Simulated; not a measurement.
# RbBr: stiffness from strained cells

Aim: the elastic tensor from the stress of slightly strained cells, and the moduli that follow. Runs: cell and atoms relaxed (PAW); elastic constants (PAW); reference run (PAW); unstrained (PAW); in-plane strain -0.02, out-of-plane length and atoms relaxed (PAW); film at in-plane strain -0.02 (PAW); in-plane strain -0.01, out-of-plane length and atoms relaxed (PAW); film at in-plane strain -0.01 (PAW); in-plane strain -0.005, out-of-plane length and atoms relaxed (PAW); film at in-plane strain -0.005 (PAW); in-plane strain +0.005, out-of-plane length and atoms relaxed (PAW); film at in-plane strain +0.005 (PAW); in-plane strain +0.01, out-of-plane length and atoms relaxed (PAW); film at in-plane strain +0.01 (PAW); in-plane strain +0.02, out-of-plane length and atoms relaxed (PAW); film at in-plane strain +0.02 (PAW).

Program: an electronic-structure code. Level of theory: DFT r²SCAN, frozen-core PAW, scalar-relativistic unless said. These are calculated values, not measurements.

## (1) The starting structure

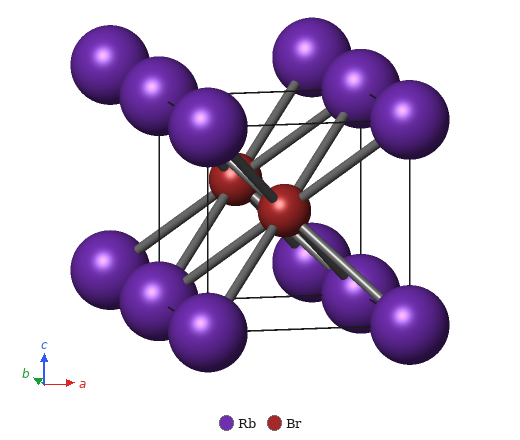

Start, viewed slightly off an axis; rubidium purple, bromine red. 1×2×1 cells are drawn. Atoms on the faces are drawn again on the opposite ones.

As a file:

```
Rb Br
1.0
     4.12608    0.00000    0.00000
     0.00000    4.12608    0.00000
     0.00000    0.00000    4.12608
Rb Br
1 1
Direct
  0.00000 0.00000 0.00000
  0.50000 0.50000 0.50000
```

Cartesian axes are those of the input's lattice vectors. The structure goes back to a database entry.

## (2) Cell and atoms relaxed, PAW

Input file input.yaml:

```yaml
crystal:
  lattice:
    - [4.1260773, 0.0, 0.0]
    - [0.0, 4.1260773, 0.0]
    - [0.0, 0.0, 4.1260773]
  atoms:
    - { symbol: Rb, position: [0.0, 0.0, 0.0] }
    - { symbol: Br, position: [0.5, 0.5, 0.5] }
kpoints:
  mp_grid: { grid: [10, 10, 10] }
scf:
  occupations: { method: fermi_dirac, width: 0.05 }
hamiltonian:
  xc: r2scan
  pseudopotentials: { kind: paw }
relax:
  f_tol: 0.002
  max_steps: 80
  cell: {}
output:
  forces: true
  stress: true
  write_density: true
  write_potential: true
  elf: true
  volumetric_format: npy
```

On the command line:

```console
dft run input.yaml --threads 1 --pin off --max-ram 3072MiB --backend cpu --events-out ev --progress --plain --runs-dir out
```

The program printed (excerpt; [...] marks lines left out):

```text
[...]
Pseudopotentials: kind: paw
Pseudopotential: Rb, paw, valence charge 9, recommended cutoff 500 eV (meta_gga), Rb.paw
Pseudopotential: Br, paw, valence charge 7, recommended cutoff 500 eV (meta_gga), Br.paw
Functional definition: r2SCAN
[...]
Crystal: 2 atoms, lattice volume = 70.244 Å³
Basis set: ecut = 500 eV, 1791 PW (Γ), exchange–correlation on 128×128×128 points (64 copies of the dense FFT grid, shifted against one another)
Bands: 12, of which v1, the nominal top of the filled ones, is band 8 counted from 1 (7 counted from 0)
Symmetry: 48 space group operations
Space group: Pm-3m (ITA 221), of the structure as read, at distance tolerance 4.1e-5 Å
k-points: 56 of 1000
[...]
        0.023830       0.000000       0.000000
        0.000000       0.023830      -0.000000
        0.000000       0.000000       0.023830
  P = ⅓ Tr σ = 0.0238 GPa (0.238 kbar)
--- Band table (eV; the first three rows and the last of 56) ---
  k-point 0: bands = ["-23.5646", "-10.6853", "-6.9842", "-6.9842", "-6.9842", "2.2041", "2.2041", "2.2041", "7.1869", "8.4748", "8.4748", "13.0757"]
[...]
--- Relaxed structure (1 steps of the walk, 1 accepted, 1 SCFs on fresh bases) ---
  F+E_penalty+E_count = -6074.78789447 eV   max|allowed force component| = 8.743e-30 eV/Å   (the final SCF, on the basis selected at the relaxed cell)
  cell:  # Å, volume = 70.2445 Å³
    - [4.1260773, 0.0, 0.0]
    - [0.0, 4.1260773, 0.0]
    - [0.0, 0.0, 4.1260773]
  atoms:
    - { symbol: Rb, position: [0.0, 0.0, 0.0] }
    - { symbol: Br, position: [0.5, 0.5, 0.5] }
```

Run time: 9.4 s. Hardware: 1 thread of Intel Xeon Platinum 8488C (Sapphire Rapids), shared host; peak memory 0.56 GiB.

The steps of the relaxation:

| step | energy from step 1 (eV/cell) | largest force component (eV/Å) | pressure (GPa) | volume (Å³) |
| --- | --- | --- | --- | --- |
| 1 | 0.0000 | 0.0000 | 0.02 | 70.24 |
| 2 | 0.0000 | 0.0000 | 0.02 | 70.24 |

Step 1 is the start. Step 2 repeats the geometry before on a plane-wave basis chosen anew for that cell, so the energy can jump there without any move; the table keeps such jumps.

| input's cell | before | after | change |
| --- | --- | --- | --- |
| a (Å) | 4.126 | 4.126 | +0.0 % |
| b (Å) | 4.126 | 4.126 | +0.0 % |
| c (Å) | 4.126 | 4.126 | +0.0 % |
| volume (Å³/atom) | 35.12 | 35.12 | +0.0 % |

## (3) Elastic constants, PAW

Input file input.yaml:

```yaml
crystal:
  lattice:
    - [4.1260773, 0.0, 0.0]
    - [0.0, 4.1260773, 0.0]
    - [0.0, 0.0, 4.1260773]
  atoms:
    - { symbol: Rb, position: [0.0, 0.0, 0.0] }
    - { symbol: Br, position: [0.5, 0.5, 0.5] }
kpoints:
  mp_grid: { grid: [6, 6, 6] }
scf:
  occupations: { method: fixed }
hamiltonian:
  xc: r2scan
  pseudopotentials: { kind: paw }
elastic:
  mode: relaxed_ion
  stencil: two_point
  amplitude: 0.005
```

On the command line:

```console
dft run input.yaml --threads 1 --pin off --max-ram 3072MiB --backend cpu --events-out ev --progress --plain --runs-dir out
```

The program printed:

```text
Engine: dft
[... 4 set-up lines as earlier in the session ...]
  parameter k0 = 0.174
  parameter k1 = 0.065
  parameter a1 = 4.9479
  exchange = r2scan_x(k0 = k0, k1 = k1, a1 = a1)
  correlation = r2scan_c
Crystal: 2 atoms, lattice volume = 70.244 Å³
Basis set: ecut = 500 eV, 1791 PW (Γ), exchange–correlation on 128×128×128 points (64 copies of the dense FFT grid, shifted against one another)
Bands: 12, of which v1, the nominal top of the filled ones, is band 8 counted from 1 (7 counted from 0)
[... 2 set-up lines as earlier in the session ...]
k-points: 20 of 216
Non-local potential: Rb, projectors of the file, l = 0: 3, l = 1: 2, l = 2: 2
Non-local potential: Br, projectors of the file, l = 0: 2, l = 1: 2, l = 2: 2
PAW form: soft (Blöchl's): semilocal exchange-correlation on the pseudo side does not see the compensation charge
PAW frozen core: Rb, regenerated for the run's functional (the file was generated under x = pbe(κ = 0.804, μ = 0.2195149727645171), c = pbe(β = 0.06672455060314922))
PAW frozen core: Br, regenerated for the run's functional (the file was generated under x = pbe(κ = 0.804, μ = 0.2195149727645171), c = pbe(β = 0.06672455060314922))
PAW one-centre angular grid: Rb, 302 points (default); XC on 160 Gauss nodes
PAW one-centre angular grid: Br, 302 points (default); XC on 160 Gauss nodes
Initial density: superposition of atomic densities (neutral atoms: chi_scale 0, normalization atom), corrected by the library's trained network
Initial wavefunctions: pseudopotential atomic-orbital guess
Functional: x = r2scan, c = r2scan; τ floored in thin density (d = 2e-4 eV/Å³)
SCF iter   1: F=—  HF=-6074.772438 eV  |F-HF|=—  |Δ(HF+E_count)|=         —  Δρ=2.73e-3  dr2=3.25e-3  dr2_τ=2.68e-3  ethr=1.77e-3  ⟨swp⟩=6.7  Hψ=1434  notcnv=0  defer=31
preconditioner: auto → none  [insulator: Δε(μ)=4.895 eV  Ē_g=14.309 eV  n_scr=6 (ndim 8)  ℏωp=16.6 eV  f_vac=0.000  ε∞_Penn≈2.3]
SCF iter   2: F=—  HF=-6074.787602 eV  |F-HF|=—  |Δ(HF+E_count)|=   1.52e-2  Δρ=1.48e-3  dr2=4.94e-4  dr2_τ=1.16e-4  ethr=2.03e-5  ⟨swp⟩=3.0  Hψ=652  notcnv=0  defer=35
SCF iter   3: F=—  HF=-6074.787834 eV  |F-HF|=—  |Δ(HF+E_count)|=   2.32e-4  Δρ=3.53e-4  dr2=3.58e-5  dr2_τ=9.26e-6  ethr=3.09e-6  ⟨swp⟩=3.0  Hψ=427  notcnv=0  defer=35
SCF iter   4: F=—  HF=-6074.787852 eV  |F-HF|=—  |Δ(HF+E_count)|=   1.79e-5  Δρ=2.84e-5  dr2=6.15e-7  dr2_τ=1.99e-7  ethr=2.24e-7  ⟨swp⟩=2.0  Hψ=306  notcnv=0  defer=30
SCF iter   5: F=—  HF=-6074.787851 eV  |F-HF|=—  |Δ(HF+E_count)|=   4.32e-7  Δρ=6.76e-6  dr2=1.17e-8  dr2_τ=5.86e-9  ethr=3.85e-9  ⟨swp⟩=2.0  Hψ=380  notcnv=0  defer=14
SCF iter   6: F=—  HF=-6074.787851 eV  |F-HF|=—  |Δ(HF+E_count)|=   2.96e-8  Δρ=1.70e-6  dr2=6.79e-10  dr2_τ=4.35e-10  ethr=7.28e-11  ⟨swp⟩=2.0  Hψ=400  notcnv=0  defer=14
SCF iter   7: F=—  HF=-6074.787851 eV  |F-HF|=—  |Δ(HF+E_count)|=  6.83e-10  Δρ=1.11e-7  dr2=4.40e-12  dr2_τ=2.69e-12  ethr=4.24e-12  ⟨swp⟩=2.0  Hψ=400  notcnv=0  defer=14
SCF iter   8: F=—  HF=-6074.787851 eV  |F-HF|=—  |Δ(HF+E_count)|=  3.64e-12  Δρ=1.58e-8  dr2=1.17e-13  dr2_τ=3.76e-14  ethr=2.75e-14 (applied; sched 1.00e-12)  ⟨swp⟩=2.1  Hψ=389  notcnv=0  defer=14
SCF iter   9: F=-6074.787851 eV  HF=-6074.787851 eV  |F-HF|=2.73e-12  |Δ(HF+E_count)|=  3.64e-12  Δρ=1.68e-9  dr2=8.42e-16  dr2_τ=2.34e-16  ethr=1.00e-12  ⟨swp⟩=8.1  Hψ=1504  notcnv=0
SCF 1 converged in 9 iterations: F = -6074.787851 eV  dr2 = 8.42e-16
Initial density: handed on by an earlier stage of this run
Initial wavefunctions: those handed on with the density
iter 1 solved again at ethr=1.00e-12 eV; its pass at ethr=3.10e-3 eV (dr2=3.18e-14 eV) is discarded
SCF iter   1: F=—  HF=-6074.787851 eV  |F-HF|=—  |Δ(HF+E_count)|=         —  Δρ=1.65e-9  dr2=9.29e-16  dr2_τ=3.32e-16  ethr=1.00e-12  ⟨swp⟩=2.1  Hψ=1431  notcnv=0
preconditioner: auto → none  [insulator: Δε(μ)=4.829 eV  Ē_g=14.266 eV  n_scr=6 (ndim 8)  ℏωp=16.6 eV  f_vac=0.000  ε∞_Penn≈2.4]
SCF iter   2: F=-6074.787851 eV  HF=-6074.787851 eV  |F-HF|=6.37e-12  |Δ(HF+E_count)|=  6.37e-12  Δρ=7.95e-10  dr2=1.54e-16  dr2_τ=3.19e-17  ethr=1.00e-12  ⟨swp⟩=5.3  Hψ=946  notcnv=0
SCF 2 converged in 2 iterations: F = -6074.787851 eV  dr2 = 1.54e-16
Crystal: 2 atoms, lattice volume = 69.893 Å³
Symmetry: 16 space group operations
k-points: 40 of 216
iter 1 solved again at ethr=3.46e-7 eV; its pass at ethr=3.10e-3 eV (dr2=5.53e-5 eV) is discarded
SCF iter   1: F=—  HF=-6074.787146 eV  |F-HF|=—  |Δ(HF+E_count)|=         —  Δρ=1.21e-4  dr2=1.16e-5  dr2_τ=1.25e-4  ethr=3.46e-7  ⟨swp⟩=3.2  Hψ=3278  notcnv=0  defer=79
preconditioner: auto → none  [insulator: Δε(μ)=4.834 eV  Ē_g=14.284 eV  n_scr=6 (ndim 8)  ℏωp=16.6 eV  f_vac=0.000  ε∞_Penn≈2.4]
SCF iter   2: F=—  HF=-6074.787581 eV  |F-HF|=—  |Δ(HF+E_count)|=   4.36e-4  Δρ=6.40e-5  dr2=3.02e-6  dr2_τ=1.69e-7  ethr=7.23e-8  ⟨swp⟩=2.4  Hψ=902  notcnv=0  defer=79
SCF iter   3: F=—  HF=-6074.787587 eV  |F-HF|=—  |Δ(HF+E_count)|=   5.16e-6  Δρ=2.97e-5  dr2=1.01e-6  dr2_τ=8.17e-8  ethr=1.89e-8  ⟨swp⟩=2.2  Hψ=787  notcnv=0  defer=54
SCF iter   4: F=—  HF=-6074.787588 eV  |F-HF|=—  |Δ(HF+E_count)|=   1.64e-6  Δρ=8.28e-6  dr2=4.00e-8  dr2_τ=2.41e-9  ethr=6.33e-9  ⟨swp⟩=2.1  Hψ=688  notcnv=0  defer=5
SCF iter   5: F=—  HF=-6074.787588 eV  |F-HF|=—  |Δ(HF+E_count)|=   4.93e-8  Δρ=2.55e-6  dr2=4.26e-9  dr2_τ=3.56e-10  ethr=2.50e-10  ⟨swp⟩=2.2  Hψ=757  notcnv=0  defer=5
SCF iter   6: F=—  HF=-6074.787588 eV  |F-HF|=—  |Δ(HF+E_count)|=   3.54e-9  Δρ=4.88e-7  dr2=1.96e-10  dr2_τ=1.52e-11  ethr=2.66e-11  ⟨swp⟩=2.1  Hψ=723  notcnv=0  defer=5
SCF iter   7: F=—  HF=-6074.787588 eV  |F-HF|=—  |Δ(HF+E_count)|=  1.96e-10  Δρ=5.99e-8  dr2=1.66e-12  dr2_τ=3.85e-13  ethr=1.22e-12  ⟨swp⟩=2.2  Hψ=763  notcnv=0  defer=5
SCF iter   8: F=—  HF=-6074.787588 eV  |F-HF|=—  |Δ(HF+E_count)|=  4.55e-12  Δρ=1.42e-8  dr2=1.78e-13  dr2_τ=1.27e-14  ethr=1.04e-14 (applied; sched 1.00e-12)  ⟨swp⟩=2.2  Hψ=808  notcnv=0  defer=5
SCF iter   9: F=-6074.787588 eV  HF=-6074.787588 eV  |F-HF|=9.09e-13  |Δ(HF+E_count)|=    0.00e0  Δρ=2.74e-9  dr2=7.03e-15  dr2_τ=4.88e-16  ethr=1.00e-12  ⟨swp⟩=5.0  Hψ=1863  notcnv=0
SCF 3 converged in 9 iterations: F = -6074.787588 eV  dr2 = 7.03e-15
Crystal: 2 atoms, lattice volume = 70.596 Å³
Basis set: ecut = 500 eV, 1799 PW (Γ), exchange–correlation on 128×128×128 points (64 copies of the dense FFT grid, shifted against one another)
iter 1 solved again at ethr=6.81e-11 eV; its pass at ethr=3.10e-3 eV (dr2=1.09e-8 eV) is discarded
SCF iter   1: F=—  HF=-6074.787696 eV  |F-HF|=—  |Δ(HF+E_count)|=         —  Δρ=3.62e-6  dr2=1.06e-8  dr2_τ=1.83e-8  ethr=6.81e-11  ⟨swp⟩=4.0  Hψ=3304  notcnv=0  defer=42
preconditioner: auto → none  [insulator: Δε(μ)=4.803 eV  Ē_g=14.254 eV  n_scr=6 (ndim 8)  ℏωp=16.5 eV  f_vac=0.000  ε∞_Penn≈2.3]
SCF iter   2: F=—  HF=-6074.787697 eV  |F-HF|=—  |Δ(HF+E_count)|=   4.65e-7  Δρ=1.47e-6  dr2=1.66e-9  dr2_τ=3.62e-10  ethr=6.61e-11  ⟨swp⟩=2.0  Hψ=800  notcnv=0  defer=42
SCF iter   3: F=—  HF=-6074.787697 eV  |F-HF|=—  |Δ(HF+E_count)|=  3.26e-10  Δρ=6.75e-7  dr2=2.37e-10  dr2_τ=5.82e-11  ethr=1.04e-11  ⟨swp⟩=2.7  Hψ=762  notcnv=0  defer=42
SCF iter   4: F=—  HF=-6074.787697 eV  |F-HF|=—  |Δ(HF+E_count)|=  3.82e-11  Δρ=1.43e-7  dr2=1.20e-11  dr2_τ=1.83e-12  ethr=1.48e-12  ⟨swp⟩=2.6  Hψ=848  notcnv=0  defer=42
SCF iter   5: F=—  HF=-6074.787697 eV  |F-HF|=—  |Δ(HF+E_count)|=  1.55e-11  Δρ=3.94e-8  dr2=6.87e-13  dr2_τ=8.88e-14  ethr=7.53e-14 (applied; sched 1.00e-12)  ⟨swp⟩=2.0  Hψ=780  notcnv=0  defer=42
SCF iter   6: F=-6074.787697 eV  HF=-6074.787697 eV  |F-HF|=2.73e-12  |Δ(HF+E_count)|=  1.82e-12  Δρ=4.94e-9  dr2=1.17e-14  dr2_τ=2.91e-15  ethr=1.00e-12  ⟨swp⟩=5.8  Hψ=1896  notcnv=0
SCF 4 converged in 6 iterations: F = -6074.787697 eV  dr2 = 1.17e-14
Symmetry: 8 space group operations
k-points: 52 of 216
iter 1 solved again at ethr=1.81e-7 eV; its pass at ethr=3.10e-3 eV (dr2=2.89e-5 eV) is discarded
SCF iter   1: F=—  HF=-6074.787661 eV  |F-HF|=—  |Δ(HF+E_count)|=         —  Δρ=6.51e-5  dr2=4.05e-6  dr2_τ=4.05e-5  ethr=1.81e-7  ⟨swp⟩=3.4  Hψ=4269  notcnv=0  defer=102
SCF iter   2: F=—  HF=-6074.787806 eV  |F-HF|=—  |Δ(HF+E_count)|=   1.45e-4  Δρ=3.48e-5  dr2=1.19e-6  dr2_τ=2.40e-8  ethr=2.53e-8  ⟨swp⟩=2.0  Hψ=1146  notcnv=0  defer=102
SCF iter   3: F=—  HF=-6074.787807 eV  |F-HF|=—  |Δ(HF+E_count)|=   8.44e-7  Δρ=1.45e-5  dr2=1.12e-7  dr2_τ=1.22e-8  ethr=7.42e-9  ⟨swp⟩=2.0  Hψ=1031  notcnv=0  defer=47
SCF iter   4: F=—  HF=-6074.787807 eV  |F-HF|=—  |Δ(HF+E_count)|=   3.21e-7  Δρ=7.13e-6  dr2=2.15e-8  dr2_τ=1.71e-9  ethr=6.99e-10  ⟨swp⟩=2.0  Hψ=1034  notcnv=0  defer=44
SCF iter   5: F=—  HF=-6074.787808 eV  |F-HF|=—  |Δ(HF+E_count)|=   4.71e-8  Δρ=6.39e-7  dr2=3.33e-10  dr2_τ=5.84e-11  ethr=1.34e-10  ⟨swp⟩=2.0  Hψ=1040  notcnv=0  defer=44
SCF iter   6: F=—  HF=-6074.787808 eV  |F-HF|=—  |Δ(HF+E_count)|=  1.12e-10  Δρ=5.46e-7  dr2=1.05e-10  dr2_τ=1.56e-11  ethr=2.08e-12  ⟨swp⟩=2.0  Hψ=988  notcnv=0  defer=44
SCF iter   7: F=—  HF=-6074.787808 eV  |F-HF|=—  |Δ(HF+E_count)|=  2.48e-10  Δρ=1.45e-7  dr2=6.78e-12  dr2_τ=8.50e-13  ethr=6.54e-13 (applied; sched 1.00e-12)  ⟨swp⟩=2.0  Hψ=1030  notcnv=0  defer=44
SCF iter   8: F=-6074.787808 eV  HF=-6074.787808 eV  |F-HF|=3.64e-12  |Δ(HF+E_count)|=  1.73e-11  Δρ=7.25e-9  dr2=2.75e-14  dr2_τ=2.20e-14  ethr=1.00e-12  ⟨swp⟩=4.0  Hψ=3055  notcnv=0
SCF 5 converged in 8 iterations: F = -6074.787808 eV  dr2 = 2.75e-14
iter 1 solved again at ethr=3.58e-12 eV; its pass at ethr=3.10e-3 eV (dr2=5.73e-10 eV) is discarded
SCF iter   1: F=—  HF=-6074.787807 eV  |F-HF|=—  |Δ(HF+E_count)|=         —  Δρ=1.29e-6  dr2=5.46e-10  dr2_τ=1.81e-9  ethr=3.58e-12  ⟨swp⟩=4.2  Hψ=4490  notcnv=0  defer=56
SCF iter   2: F=—  HF=-6074.787808 eV  |F-HF|=—  |Δ(HF+E_count)|=   2.96e-8  Δρ=5.69e-7  dr2=8.64e-11  dr2_τ=4.05e-11  ethr=3.41e-12  ⟨swp⟩=2.0  Hψ=1040  notcnv=0  defer=56
SCF iter   3: F=—  HF=-6074.787808 eV  |F-HF|=—  |Δ(HF+E_count)|=  1.98e-10  Δρ=2.21e-7  dr2=1.37e-11  dr2_τ=7.22e-12  ethr=5.40e-13 (applied; sched 1.00e-12)  ⟨swp⟩=2.0  Hψ=966  notcnv=0  defer=56
SCF iter   4: F=—  HF=-6074.787808 eV  |F-HF|=—  |Δ(HF+E_count)|=  2.64e-11  Δρ=6.13e-8  dr2=1.60e-12  dr2_τ=3.24e-13  ethr=8.58e-14 (applied; sched 1.00e-12)  ⟨swp⟩=2.0  Hψ=989  notcnv=0  defer=56
SCF iter   5: F=-6074.787808 eV  HF=-6074.787808 eV  |F-HF|=9.09e-13  |Δ(HF+E_count)|=  4.55e-12  Δρ=7.80e-9  dr2=5.78e-14  dr2_τ=7.15e-15  ethr=1.00e-12  ⟨swp⟩=4.0  Hψ=2984  notcnv=0
SCF 6 converged in 5 iterations: F = -6074.787808 eV  dr2 = 5.78e-14
SCF converged after 2 iterations
Free energy (F): -6074.787851 eV
Harris-Foulkes:  -6074.787851 eV  (|F-HF|=6.37e-12)
Internal energy: -6074.787851 eV  (E = F + TS)
E sigma→0 (E₀):  -6074.787851 eV
Fermi energy:    2.357714 eV
--- Per-component energies (eV) ---
  E_band       = -101.084815
  E_kinetic    = 328.132361
  E_local      = -715.863648  (includes V_loc(G=0)·N_el)
  E_nonlocal   = 241.874135
  E_hartree    = 173.003827
  E_xc         = -376.785145
  E_vxc        = -267.254748  (∫ρ·V_xc dr)
  E_paw        = -4904.902409  (= ΣΔE_a)
  E_vpaw       = -48.063247  (= ΣTr[D̂ρ^β])
  E_aug_tail   = -0.000000  (compensation charges beyond the density's cutoff)
  E_vtau       = 14.082678  (kinetic-family band-sum trace: ∫τ·v_τ [+ j·A + Jᵃ·Aᵃ] dr)
  E_ewald      = -819.941851
  E_core_change = -0.305121  (= ΣΔE_core)
  E_smearing   = -0.000000  (= −TS)
  E_closure    = -0.000000  (closes the sum)
  Σ components = -6074.787851   (vs F -6074.787851, Δ=0.00e0)
--- Forces (eV/Å), atoms counted from 1 ---
  atom   1  Rb    -0.00000000     0.00000000     0.00000000
  atom   2  Br     0.00000000     0.00000000     0.00000000
  max |Σ_I F_I| component: 3.53e-30 eV/Å
--- Stress (GPa, compression-positive) ---
        0.024328       0.000000       0.000000
       -0.000000       0.024328       0.000000
        0.000000       0.000000       0.024328
  P = ⅓ Tr σ = 0.0243 GPa (0.243 kbar)
--- Band table (eV; the first three rows and the last of 20) ---
  k-point 0: bands = ["-23.5647", "-10.6852", "-6.9842", "-6.9842", "-6.9842", "2.2042", "2.2042", "2.2042", "7.1869", "8.4749", "8.4749", "13.0757"]
  k-point 1: bands = ["-23.5595", "-10.6827", "-7.0185", "-6.9725", "-6.9725", "1.7235", "2.1879", "2.1879", "7.8309", "8.6892", "9.0898", "12.9380"]
  k-point 2: bands = ["-23.5491", "-10.6798", "-7.0786", "-6.9489", "-6.9489", "0.9704", "2.1536", "2.1536", "9.1612", "9.2844", "10.3469", "12.6470"]
  k-point 19: bands = ["-23.5069", "-10.3734", "-7.2055", "-7.2055", "-7.2055", "1.0171", "1.0171", "1.0171", "11.2364", "11.2364", "11.2364", "12.5153"]
--- Elastic constants: 2 strain directions × 2 members + reference (group order 48) ---
  dense FFT box of the reference and of every strained cell: 32×32×32
  strains applied: 11, 23; error gains: componentwise 1.00 (the most a stress slope's error grows in a printed constant), spectral 1.73 (1 for all six strains in a standard setting)
  C = ∂σ_k/∂η_j (tension-positive GPa; Voigt order 11 22 33 23 13 12):
        37.811      7.096      7.096     -0.000     -0.000     -0.000
         7.096     37.811      7.096     -0.000     -0.000     -0.000
         7.096      7.096     37.811     -0.000     -0.000     -0.000
        -0.000      0.000     -0.000      7.609      0.000     -0.000
         0.000      0.000     -0.000      0.000      7.609     -0.000
         0.000      0.000      0.000      0.000     -0.000      7.609
  reference stress σ⁰ (GPa):     -0.024     -0.024     -0.024      0.000     -0.000      0.000
  C* (energy form; C + prestress term) asymmetry max|C*_kj − C*_jk| = 6.217e-15 GPa — a small one proves nothing (zero by symmetry where the batch's group is 432, −43m or m−3m); a large one is finite-difference/SCF noise where every solve meets its electron count
  moduli (Voigt/Reuss/Hill, GPa): K = 17.33/17.33/17.33   G = 10.71/9.53/10.12   E = 25.42   ν = 0.256
  mechanically stable: yes (min eigenvalue of sym C = 7.61 GPa)
  strain η (Voigt 11):  stress-route row diagonal C_11 = 37.81 GPa, energy-path curvature d²(F+E_count+ΔE)/dδ²/Ω₀ = 37.79 GPa
         δ    σ_11 (GPa)             F (eV)   n_scf  n_hpsi   n_pw
    -5.000e-3      -0.2156       -6074.7875883       9   11131   1798   relax 0 steps, max|allowed force component| 2.96e-31 eV/Å
     5.000e-3       0.1625       -6074.7876966       6    8950   1806   relax 0 steps, max|allowed force component| 1.08e-29 eV/Å
  strain η (Voigt 23):  stress-route row diagonal C_44 = 7.61 GPa, energy-path curvature d²(F+E_count+ΔE)/dδ²/Ω₀ = 7.62 GPa
         δ    σ_23 (GPa)             F (eV)   n_scf  n_hpsi   n_pw
    -5.000e-3      -0.0380       -6074.7878075       8   14325   1800   relax 0 steps, max|allowed force component| 1.48e-29 eV/Å
     5.000e-3       0.0380       -6074.7878075       5   11199   1800   relax 0 steps, max|allowed force component| 5.52e-30 eV/Å
```

Wall time 19 s (1 thread of Intel Xeon Platinum 8488C (Sapphire Rapids), shared host); peak memory 0.55 GiB.

C in GPa (Voigt order xx, yy, zz, yz, xz, xy):

```
37.8  7.1  7.1  0.0  0.0  0.0
 7.1 37.8  7.1  0.0  0.0  0.0
 7.1  7.1 37.8  0.0  0.0  0.0
 0.0  0.0  0.0  7.6  0.0  0.0
 0.0  0.0  0.0  0.0  7.6  0.0
 0.0  0.0  0.0  0.0  0.0  7.6
```

## (4) Reference run, fine mesh, PAW

Changes to input.yaml since step 3:

```diff
@@ -15,5 +15,12 @@
   pseudopotentials: { kind: paw }
-elastic:
-  mode: relaxed_ion
-  stencil: two_point
-  amplitude: 0.005
+output:
+  forces: true
+  stress: true
+  eigenvalues: true
+  eigenstates:
+    nscf_kmesh: { grid: [10, 10, 10] }
+    de_dk: true
+    e_range: [-9, 14.82926458935]
+checkpoint:
+  write: ck
+  write_wavefunctions: false
```

On the command line:

```console
dft run input.yaml --threads 1 --pin off --max-ram 3072MiB --backend cpu --events-out ev --progress --plain --runs-dir out
```

The program printed (excerpt; [...] marks lines left out):

```text
[...]
[... 4 set-up lines as earlier in the session ...]
[...]
Crystal: 2 atoms, lattice volume = 70.244 Å³
Basis set: ecut = 500 eV, 1791 PW (Γ), exchange–correlation on 128×128×128 points (64 copies of the dense FFT grid, shifted against one another)
[...]
        0.000000       0.000000       0.024328
  P = ⅓ Tr σ = 0.0243 GPa (0.243 kbar)
--- Band table (eV; the first three rows and the last of 20) ---
  k-point 0: bands = ["-23.5647", "-10.6852", "-6.9842", "-6.9842", "-6.9842", "2.2042", "2.2042", "2.2042", "7.1869", "8.4749", "8.4749", "13.0757"]
[...]
--- Fermi surface from the table of eigenstates not read: on its mesh, or on one of the eight of every second point, the electrons fill whole bands (an insulator's do; a metal wants a denser output.eigenstates.nscf_kmesh) ---
```

It took 5 s on 1 thread of Intel Xeon Platinum 8488C (Sapphire Rapids), shared host; peak memory 0.49 GiB.

[end of part 1 of 3]
